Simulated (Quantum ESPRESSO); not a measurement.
# O K ELNES/XANES of Nd2O3 (P-3m1) from DFT, part 3 of 5

Wanted: the O K-edge spectrum of Nd2O3 (P-3m1), site by site, with its photon-energy scale.

Quantum ESPRESSO 7.5; X-ray absorption near-edge structure, plane-wave PAW LDA, one-electron final states by a Lanczos continued fraction.

So far. Step 5 (Spectrum without a core hole, O atom 4): Main maxima below 24 eV (height): 1.3 eV (1.36), 5.3 eV (2.25), 8.8 eV (0.92), 11.0 eV (1.21), 13.3 eV (0.96) and 22.9 eV (1.02). 

## Step 10: Spectrum with FCH, O atom 3

The Lanczos recursion gives the spectrum without computing empty bands; each polarisation needs a run of its own on the full k mesh. xe0 is set between filled and empty states, and states below it are cut. The file of filecore holds the core orbital, taken from the hole-free data set.

Contents of xspectra.in:

```
&input_xspectra
   calculation='xanes_dipole', edge='K'
   prefix='x', outdir='tmp', xiabs=2, xe0=11.3881
   xonly_plot=.false., x_save_file='xanes.sav'
   xniter=3000, xcheck_conv=20, xerror=0.005
   xcoordcrys=.false., xepsilon(1)=1, xepsilon(2)=0, xepsilon(3)=0
/
&plot
   xnepoint=413, xemin=-10, xemax=45, terminator=.true., cut_occ_states=.true.
   xgamma=0.4
/
&pseudos
   filecore='../O.wfc'
/
&cut_occ
   cut_desmooth=0.1, cut_stepl=0.05, cut_stepu=0.05, cut_ierror=1e-5
/
4 4 4 0 0 0
```

xspectra_1.in, as its differences from xspectra.in of step 10:

```diff
@@ -5,3 +5,3 @@
    xniter=3000, xcheck_conv=20, xerror=0.005
-   xcoordcrys=.false., xepsilon(1)=1, xepsilon(2)=0, xepsilon(3)=0
+   xcoordcrys=.false., xepsilon(1)=0, xepsilon(2)=0, xepsilon(3)=1
 /
```

On the command line:

```console
$ OMP_NUM_THREADS=1 mpirun --oversubscribe --bind-to none -np 4 xspectra.x -nk 4 -in xspectra.in > xspectra.out
```

Output:

```text
     [... banner and references ...]
Reading input_file

     calculation: xanes_dipole

     xepsilon  [cartesian coordinates]:   1.000000   0.000000   0.000000

     xonly_plot: FALSE
        => complete calculation: Lanczos + spectrum plot

     filecore (core-wavefunction file): ../O.wfc

     main plot parameters:
        cut_occ_states: TRUE
        gamma_mode:  constant
        -> using xgamma [eV]:  0.40
        xemin [eV]: -10.00
        xemax [eV]:  45.00
        xnepoint:  413
        xe0 [eV]:  11.388100 (energy zero read in input file)

     WARNING: variable ef_r is obsolete

                      Reading SCF save directory: x.save

     tmp/x.save/

     Exchange-correlation= PZ
                           (   1   1   0   0   0   0   0)

     G-vector sticks info

                           Getting the Fermi energy

     From SCF save directory:
        ehomo [eV]:    9.4454 (highest occupied level)
        elumo [eV]:   13.3307 (lowest occupied level)
        ef    [eV]:    9.4454

     -> ef (in eV) will be written in x_save_file

                           Energy zero of the spectrum

     -> ef will NOT be used as energy zero of the spectrum
       (because xe0 read in input file)

     G-vector sticks info

     bravais-lattice index     =            0
     lattice parameter (alat)  =      12.5922  a.u.
     unit-cell volume          =    1562.2696 (a.u.)^3
     number of atoms/cell      =           15
     number of atomic types    =            3
     number of electrons       =       120.00
     number of Kohn-Sham states=           64
     kinetic-energy cutoff     =      50.0000  Ry
     charge density cutoff     =     360.0000  Ry
     Exchange-correlation= PZ
                           (   1   1   0   0   0   0   0)

     celldm(1)=  12.592153  celldm(2)=   0.000000  celldm(3)=   0.000000
     celldm(4)=   0.000000  celldm(5)=   0.000000  celldm(6)=   0.000000

     crystal axes: (cart. coord. in units of alat)
               a(1) = (   0.866025   0.500000   0.000000 )
               a(2) = (   0.000000  -1.000000   0.000000 )
               a(3) = (   0.288675   0.500000  -0.903494 )

     reciprocal axes: (cart. coord. in units 2 pi/alat)
               b(1) = (  1.154701  0.000000  0.368938 )
               b(2) = (  0.577350 -1.000000 -0.368938 )
               b(3) = (  0.000000  0.000000 -1.106814 )

     PseudoPot. #1 for Nd:     Pseudo is Projector augmented-wave + core cor, Zval = 11.0

     ../pp/O.lda-n-kjpaw-1sch.UPF
     Pseudo is Projector augmented-wave + core cor, Zval =  7.0
     Shape of augmentation charge: PSQ
     Using radial grid of 1095 points,  4 beta functions with:
                l(1) =   0
                l(2) =   0
                l(3) =   1
                l(4) =   1
     Q(r) pseudized with 0 coefficients

     ../pp/O.lda-n-kjpaw.UPF
     Pseudo is Projector augmented-wave + core cor, Zval =  6.0
     Shape of augmentation charge: PSQ
     Using radial grid of 1095 points,  4 beta functions with:
                l(1) =   0
                l(2) =   0
                l(3) =   1
                l(4) =   1
     Q(r) pseudized with 0 coefficients

     atomic species   valence    mass     pseudopotential
     Nd               11.00     1.00000     Nd( 1.00)
     O0                7.00     1.00000     O ( 1.00)
     O                 6.00     1.00000     O ( 1.00)

      6 Sym. Ops., with inversion, found

   Cartesian axes

     site n.     atom                  positions (alat units)
         1        Nd     tau(   1) = (   0.2886751  -0.1666667  -0.6795540  )
         2        Nd     tau(   2) = (   0.5773503   0.3333333  -0.6795540  )
         3        Nd     tau(   3) = (   0.8660254  -0.1666667  -0.6795540  )
         4        Nd     tau(   4) = (   0.5773503  -0.3333333  -0.2239401  )
         5        Nd     tau(   5) = (   0.8660254   0.1666667  -0.2239401  )
         6        Nd     tau(   6) = (   0.2886751   0.1666667  -0.2239401  )
         7        O0     tau(   7) = (   0.0000000   0.0000000   0.0000000  )
[...]
k(    3) = (   0.0000000   0.0000000  -0.5534070), wk =   0.0312500
        k(    4) = (   0.0000000   0.0000000  -0.8301106), wk =   0.0312500
        k(    5) = (   0.1443376  -0.2500000  -0.0922345), wk =   0.0312500
[...]
k(   62) = (   1.2990381  -0.7500000  -0.2767035), wk =   0.0312500
        k(   63) = (   1.2990381  -0.7500000  -0.5534070), wk =   0.0312500
        k(   64) = (   1.2990381  -0.7500000  -0.8301106), wk =   0.0312500

     Dense  grid:   180129 G-vectors     FFT dimensions: (  80,  80,  81)

     Smooth grid:    74673 G-vectors     FFT dimensions: (  60,  60,  64)

     The potential is recalculated from file :
     tmp/x.save/charge-density

     Starting wfcs are  114 atomic wfcs
     Checking if some PAW data can be deallocated...

               Reading core wavefunction file for the absorbing atom

     ../O.wfc successfully read

                              Attributing the PAW radii
                     for the absorbing atom [units: Bohr radius]

        PAW proj 1: r_paw(l= 0)= 1.95  (1.5*r_cut)
        PAW proj 2: r_paw(l= 0)= 1.95  (1.5*r_cut)
        PAW proj 3: r_paw(l= 1)= 2.03  (1.5*r_cut)
        PAW proj 4: r_paw(l= 1)= 2.03  (1.5*r_cut)

        NB: The calculation will not necessary use all these r_paw values.
            - For a edge in the electric-dipole approximation,
              only the r_paw(l=1) values are used.
            - For a K edge in the electric-quadrupole approximation,
              only the r_paw(l=2) values are used.

            - For a L2 or L3 edge in the electric-quadrupole approximation,

              all projectors (s, p and d) are used.

                          Starting XANES calculation
                     in the electric dipole approximation

     Method of calculation based on the Lanczos recursion algorithm
        - STEP 1: Construction of a kpoint-dependent Lanczos basis,
          in which the Hamiltonian is tridiagonal (each 'iter'
          corresponds to the calculation of one more Lanczos vector)
        - STEP 2: Calculation of the cross-section as a continued fraction
          averaged over the k-points.

     ... Begin STEP 1 ...

        Radial transition matrix element(s) used in the calculation of the
        initial vector of the Lanczos basis (|tilde{phi}_abs> normalized)
        | For PAW proj. (l=1) #1: radial matrix element =   0.161351071
        | For PAW proj. (l=1) #2: radial matrix element =   0.207521030

NB: the    16 k-point are not all listed below because npool=  4
        |-------------------------------------------------------------
        ! k-point #     1:  ( 0.0000,  0.0000,  0.0000),  0.0312,   1
        |-------------------------------------------------------------
 okvan= T
        |   Norm of the initial Lanczos vector: 0.11105868E+00
        |   Estimated error at iter     20:   1.00553786
        |   Estimated error at iter     40:   0.35931827
        |   Estimated error at iter     60:   0.23506852
        |   Estimated error at iter     80:   0.07534076
        |   Estimated error at iter    100:   0.08842700
[...]
!   => CONVERGED at iter    280 with error=  0.00277930
        |-------------------------------------------------------------
        ! k-point #     2:  ( 0.0000,  0.0000, -0.2767),  0.0312,   1
        |-------------------------------------------------------------
 okvan= T
        |   Norm of the initial Lanczos vector: 0.11105932E+00
[...]
!   => CONVERGED at iter    360 with error=  0.00455672
        |-------------------------------------------------------------
     [... 13 further k-points ...]
        ! k-point #    16:  ( 0.4330, -0.7500, -1.1068),  0.0312,   1
        |-------------------------------------------------------------
 okvan= T
        |   Norm of the initial Lanczos vector: 0.11106515E+00
[...]
|   Estimated error at iter    400:   0.01230710
        |   Estimated error at iter    420:   0.00551339
        |   Estimated error at iter    440:   0.00725068
        !   => CONVERGED at iter    460 with error=  0.00486576

     Results of STEP 1 successfully written in x_save_file
     x_save_file name:
     ->  xanes.sav
     x_save_file version:  2

     ... End STEP 1 ...

     ... Begin STEP 2 ...

     The spectrum is calculated using the following parameters:
        xe0 [eV]:   11.3881
        the occupied states are elimintate from the spectrum
        xemin [eV]: -10.00
        xemax [eV]:  45.00
        xnepoint:  413
        constant broadening parameter [eV]:    0.400
        Core level energy [eV]:  -543.1
         (from electron binding energy of neutral atoms in X-ray data booklet)

     Cross-section successfully written in xanes.dat

     ... End STEP 2 ...

                                END JOB XSpectra
```

It took 2.7 min on 4 MPI ranks of AMD EPYC 9R14 (Zen 4), shared host; peak memory 0.25 GiB.

The O K spectrum, O atom 3, full core hole (charged cell) (energy from the lowest empty level; intensity scaled to a mean of 1 over the first 20 eV; the points at xe0, where the cut of filled states can leave a spike, are interpolated; polarised curves are means over the symmetry-equivalent atoms):

```csv
E (eV),isotropic,ε ⊥ c,ε ∥ c
-2.0,0.08,0.09,0.07
-0.5,0.24,0.28,0.17
1.0,2.24,2.90,0.90
2.5,1.68,1.11,2.81
4.0,1.34,0.98,2.04
5.5,1.89,2.49,0.68
7.0,0.75,0.92,0.42
8.5,0.89,0.76,1.15
10.0,0.47,0.41,0.59
11.5,0.61,0.55,0.71
13.0,0.67,0.61,0.79
14.5,0.85,0.81,0.92
16.0,0.61,0.59,0.66
17.5,0.98,1.18,0.56
19.0,0.89,0.87,0.93
20.5,0.93,0.97,0.86
22.0,0.88,0.84,0.96
23.5,0.59,0.66,0.46
25.0,0.48,0.54,0.37
26.5,0.41,0.44,0.35
28.0,0.47,0.50,0.40
29.5,0.60,0.43,0.95
31.0,0.73,0.59,1.00
```

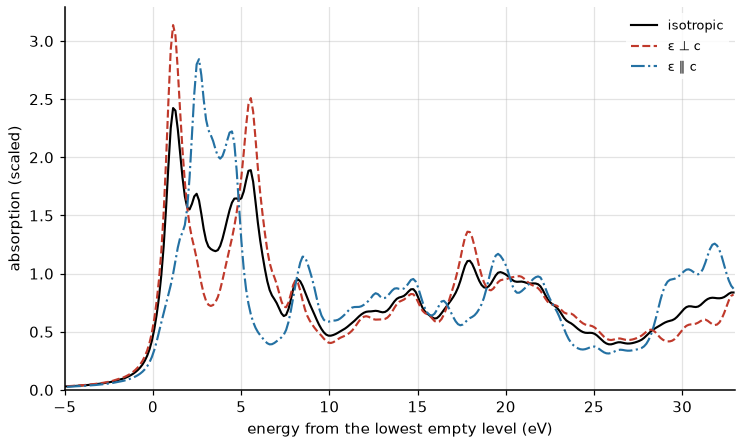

The O K edge, O atom 3, full core hole (charged cell): main maxima at 1.1, 2.5 and 5.5 eV.

Main maxima below 24 eV (height): 1.1 eV (2.42), 2.5 eV (1.69), 5.5 eV (1.89), 8.2 eV (0.95), 18.0 eV (1.11) and 19.7 eV (1.01). 

The hole costs E(hole) − E(ground) = 521.44 eV, and the lowest empty level of the hole cell lies at 13.33 eV, which puts the zero at 534.77 eV. One term is added: -8.83 eV, since the hole is spin-paired here and a spin-polarised one costs that much less in the free atom (computed apart). The photon energy is then 525.94 eV. The functional and the charged cell's background leave an error in such absolute values: in the free atom LDA prices this hole 4.1 eV below PBE (computed apart), and PBE is itself good to a few eV.

## Step 11: Another broadening

The final state's lifetime shortens with energy, so measured features broaden above the edge; the saved Lanczos coefficients are redrawn with a width that grows.

Contents of xspectra_plot.in:

```
&input_xspectra
   calculation='xanes_dipole', edge='K'
   prefix='x', outdir='tmp', xiabs=2, xe0=11.3881
   xonly_plot=.true., x_save_file='xanes.sav'
   xniter=3000, xcheck_conv=20, xerror=0.005
   xcoordcrys=.false., xepsilon(1)=1, xepsilon(2)=0, xepsilon(3)=0
/
&plot
   xnepoint=413, xemin=-10, xemax=45, terminator=.true., cut_occ_states=.true.
   gamma_mode='variable', gamma_energy(1)=4, gamma_energy(2)=25, gamma_value(1)=0.3, gamma_value(2)=2.5
/
&pseudos
   filecore='../O.wfc'
/
&cut_occ
   cut_desmooth=0.1, cut_stepl=0.05, cut_stepu=0.05, cut_ierror=1e-5
/
4 4 4 0 0 0
```

On the command line:

```console
$ OMP_NUM_THREADS=1 xspectra.x -in xspectra_plot.in > xspectra_plot.out
```

Output:

```text
     [... banner and references ...]
Reading input_file
     -------------------------------------------------------------------------

     calculation: xanes_dipole

     xonly_plot: TRUE
        => only the spectrum plot

     main plot parameters:
        cut_occ_states: TRUE
        gamma_mode:  variable
        -> first, constant up to point ( 4.00, 0.30) [eV]
        -> then, linear up to point (25.00, 2.50) [eV]
        -> finally, constant up to xemax
        xemin [eV]: -10.00
        xemax [eV]:  45.00
        xnepoint:  413
[...]
xemin [eV]: -10.00
        xemax [eV]:  45.00
        xnepoint:  413
        energy-dependent broadening parameter:
         -> first, constant up to point ( 4.00, 0.30) [eV]
         -> then, linear up to point (25.00, 2.50) [eV]
         -> finally, constant up to xemax
        Core level energy [eV]:  -543.1
         (from electron binding energy of neutral atoms in X-ray data booklet)

     Cross-section successfully written in xanes.dat

     -------------------------------------------------------------------------
                                END JOB XSpectra
     -------------------------------------------------------------------------
[key lines of the parts left out:]
Fermi level [eV]:   9.4454
```

It took 2.7 s on 1 MPI rank; peak memory 0.05 GiB.

With a Lorentzian half width 0.3 eV up to 4 eV, rising linearly to 2.5 eV at 25 eV (counted from xe0, 1.9 eV below the zero used here), the maxima are 1.1 eV (2.84), 2.5 eV (1.77), 5.3 eV (1.64) and 18.6 eV (0.84).

## Step 12: Another broadening

The saved Lanczos coefficients are redrawn with another constant width, to see how the features depend on it.

xspectra_plot.in: that of step 11 with these lines changed.

```diff
@@ -9,3 +9,3 @@
    xnepoint=413, xemin=-10, xemax=45, terminator=.true., cut_occ_states=.true.
-   gamma_mode='variable', gamma_energy(1)=4, gamma_energy(2)=25, gamma_value(1)=0.3, gamma_value(2)=2.5
+   xgamma=0.25
 /
```

Output:

```text
     [... banner and references ...]
Reading input_file
     -------------------------------------------------------------------------

     calculation: xanes_dipole

     xonly_plot: TRUE
        => only the spectrum plot

     main plot parameters:
        cut_occ_states: TRUE
        gamma_mode:  constant
        -> using xgamma [eV]:  0.25
        xemin [eV]: -10.00
        xemax [eV]:  45.00
        xnepoint:  413
        xe0 [eV]:  11.388100 (energy zero read in input file)

     WARNING: variable ef_r is obsolete

[...]
Using the following parameters:
        xe0 [eV]:   11.3881
        the occupied states are elimintate from the spectrum
        xemin [eV]: -10.00
        xemax [eV]:  45.00
        xnepoint:  413
        constant broadening parameter [eV]:    0.250
        Core level energy [eV]:  -543.1
         (from electron binding energy of neutral atoms in X-ray data booklet)

     Cross-section successfully written in xanes.dat

     -------------------------------------------------------------------------
                                END JOB XSpectra
     -------------------------------------------------------------------------
[key lines of the parts left out:]
Fermi level [eV]:   9.4454
```

Elapsed: 2.7 s, on 1 MPI rank; peak memory 0.05 GiB.

With a Lorentzian half width 0.25 eV, the maxima are 1.1 eV (3.04), 2.5 eV (1.89), 4.6 eV (1.75), 5.5 eV (2.21), 17.8 eV (1.21) and 19.6 eV (1.05).

## Step 13: Spectrum with FCH, other settings, O atom 3

Another set-up is tried: terminator from yes to no and limit of Lanczos steps from 3000 to 60.

Contents of xspectra.in:

```
&input_xspectra
   calculation='xanes_dipole', edge='K'
   prefix='x', outdir='tmp', xiabs=2, xe0=11.3881
   xonly_plot=.false., x_save_file='xanes.sav'
   xniter=60, xcheck_conv=20, xerror=0.005
   xcoordcrys=.false., xepsilon(1)=1, xepsilon(2)=0, xepsilon(3)=0
/
&plot
   xnepoint=413, xemin=-10, xemax=45, terminator=.false., cut_occ_states=.true.
   xgamma=0.4
/
&pseudos
   filecore='../O.wfc'
/
&cut_occ
   cut_desmooth=0.1, cut_stepl=0.05, cut_stepu=0.05, cut_ierror=1e-5
/
4 4 4 0 0 0
```

On the command line:

```console
$ OMP_NUM_THREADS=1 mpirun --oversubscribe --bind-to none -np 4 xspectra.x -nk 4 -in xspectra.in > xspectra.out
```

Output:

```text
     [... banner and references ...]
Reading input_file

     calculation: xanes_dipole

     xepsilon  [cartesian coordinates]:   1.000000   0.000000   0.000000

     xonly_plot: FALSE
        => complete calculation: Lanczos + spectrum plot

     filecore (core-wavefunction file): ../O.wfc

     main plot parameters:
        cut_occ_states: TRUE
        gamma_mode:  constant
        -> using xgamma [eV]:  0.40
        xemin [eV]: -10.00
        xemax [eV]:  45.00
        xnepoint:  413
        xe0 [eV]:  11.388100 (energy zero read in input file)

[...]
Results of STEP 1 successfully written in x_save_file
     x_save_file name:
     ->  xanes.sav
     x_save_file version:  2

     ... End STEP 1 ...

     ... Begin STEP 2 ...

     The spectrum is calculated using the following parameters:
        xe0 [eV]:   11.3881
        the occupied states are elimintate from the spectrum
        xemin [eV]: -10.00
        xemax [eV]:  45.00
        xnepoint:  413
        constant broadening parameter [eV]:    0.400
        Core level energy [eV]:  -543.1
         (from electron binding energy of neutral atoms in X-ray data booklet)

     Cross-section successfully written in xanes.dat

     ... End STEP 2 ...

                                END JOB XSpectra
```

The job ended after 34 s (4 MPI ranks; peak memory 0.25 GiB).

The run stopped without converging, so none of its numbers is a property of the system.

The fault put into the input: a short continued fraction without a terminator.

The first core-hole run, which has the sound setting, is the one that is kept.

## Step 14: Supercell with FCH, O atom 4

The holes are 6.7 Å apart. The excited electron is left out and a uniform background balances the charge.

Contents of scf.in:

```
&control
   calculation='scf', prefix='x', pseudo_dir='../pp', outdir='tmp', tprnfor=.true.
/
&system
   ibrav=0, nat=15, ntyp=3, nbnd=64
   ecutwfc=50, ecutrho=360
   occupations='fixed'
   tot_charge=1
/
&electrons
   conv_thr=1.5e-07, electron_maxstep=120
   mixing_beta=0.5
/
ATOMIC_SPECIES
Nd 1.0 Nd.lda-spdn-kjpaw.UPF
O 1.0 O.lda-n-kjpaw.UPF
O0 1.0 O.lda-n-kjpaw-1sch.UPF
CELL_PARAMETERS angstrom
  5.77074349 3.33174031 0.00000000
  0.00000000 -6.66348061 0.00000000
  1.92358116 3.33174031 -6.02041543
ATOMIC_POSITIONS crystal
Nd   0.08262002 0.58404665 0.75213994
Nd   0.41595335 0.25071331 0.75213994
Nd   0.74928669 0.91737998 0.75213994
Nd   0.58404665 0.74928669 0.24786006
Nd   0.91737998 0.41595335 0.24786006
Nd   0.25071331 0.08262002 0.24786006
O    0.00000000 0.00000000 0.00000000
O    0.33333333 0.66666667 0.00000000
O    0.66666667 0.33333333 0.00000000
O0   0.21505428 0.45161239 0.35483716
O    0.54838761 0.11827905 0.35483716
O    0.88172095 0.78494572 0.35483716
O    0.45161239 0.88172095 0.64516284
O    0.78494572 0.54838761 0.64516284
O    0.11827905 0.21505428 0.64516284
K_POINTS automatic
4 4 4 0 0 0
```

On the command line:

```console
$ OMP_NUM_THREADS=1 mpirun --oversubscribe --bind-to none -np 4 pw.x -nk 4 -in scf.in > scf.out
```

Output:

```text
     [... banner and references ...]
[banner, memory and clock lines left out]
using ibrav=0 with symmetry is DISCOURAGED, use correct ibrav instead

     G-vector sticks info

     bravais-lattice index     =            0
     lattice parameter (alat)  =      12.5922  a.u.
     unit-cell volume          =    1562.2696 (a.u.)^3
     number of atoms/cell      =           15
     number of atomic types    =            3
     number of electrons       =       120.00
[...]
Forces acting on atoms (cartesian axes, Ry/au):

     atom    1 type  1   force =     0.00000000    0.00000000   -0.05358526
     atom    2 type  1   force =     0.00000000   -0.00000000    0.02475090
     atom    3 type  1   force =    -0.00000000    0.00000000    0.01233865
[...]
atom   14 type  2   force =     0.02049094    0.01190809    0.01617311
     atom   15 type  2   force =     0.00006724   -0.02369973    0.01617311

     Total force =     0.152078     Total SCF correction =     0.000357

     XML data file, charge density, pseudopotentials, collected wavefunctions
[key lines of the parts left out:]
!    total energy              =   -3293.43531239 Ry
convergence has been achieved in  18 iterations
```

The job ended after 78 s (4 MPI ranks; peak memory 0.39 GiB; 5.2 min of CPU time).

Energy with the hole: -1588022.263 eV, cores included.

(Part 3 of 5 ends here.)

[Banner, clock and machine lines of the logs are left out without a mark of their own.]

[Logs are printed without paths, hosts, clocks, repeated set-up lines and the standing remarks that a program may print on its own settings, such as how far it seeks lower states.]

[Hosts, paths, dates, database ids (printed as entryN), source tags and the programs' standing remarks are cut or masked in the printed files.]

[Lists of maxima count a maximum above −3 eV only where it reaches 4 % of the highest in the window and stands out from its surroundings by 2 % of it (1.5 % where it reaches 55 %); shoulders and weaker maxima are passed over, and of the rest the first, up to two pre-edge ones and the few strongest are named.]
